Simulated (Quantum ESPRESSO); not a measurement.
# The band structure of KF

Carobbiite (KF) (space group Fm3̄m, No. 225), a = 5.344 Å. The plot shows bands taken from a PBE calculation by Quantum ESPRESSO (a plane-wave cutoff of 980 eV). Dots are the computed points. Zero is the top of the valence band.

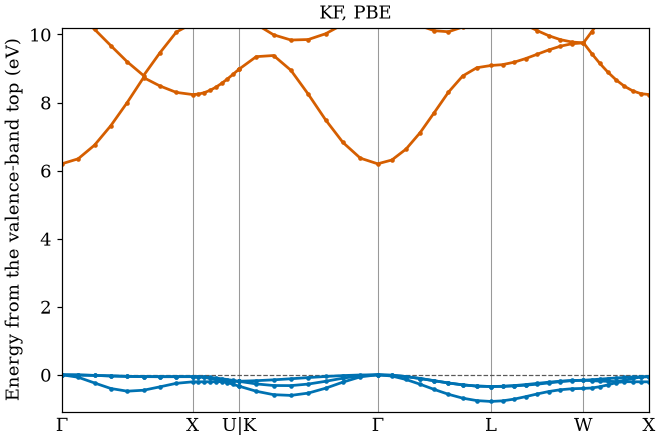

Both band edges lie at Γ on this path. The smallest gap on the path, 6.20 eV, is a vertical one to within 0.01 eV. The top valence bands (3 of them) reach down to −0.8 eV. PBE as a rule gives too small a gap, so the measured one is probably larger.

| point | highest filled (eV) | lowest empty (eV) | difference (eV) |
| --- | --- | --- | --- |
| Γ | 0.00 | 6.20 | 6.20 |
| X | −0.06 | 8.23 | 8.29 |
| U | −0.19 | 8.98 | 9.17 |
| K | −0.19 | 8.98 | 9.17 |
| L | −0.34 | 9.09 | 9.43 |
| W | −0.16 | 9.75 | 9.91 |

Wall times in the study that this comes from, which may hold more runs than are used here (Quantum ESPRESSO's pw.x, PBE, KF, 2 atoms, cutoff 72 Ry), all on 4 MPI ranks of Arm Neoverse V2, shared host:

| run | k-mesh | wall time |
| --- | --- | --- |
| SCF | 6×6×6 | 3 s |
| bands at fixed density | – | 3.2 s |

Each time is that of one step. Some steps read the files of earlier runs, which need not all be listed here.

[This study's Quantum ESPRESSO runs used version 7.5.]
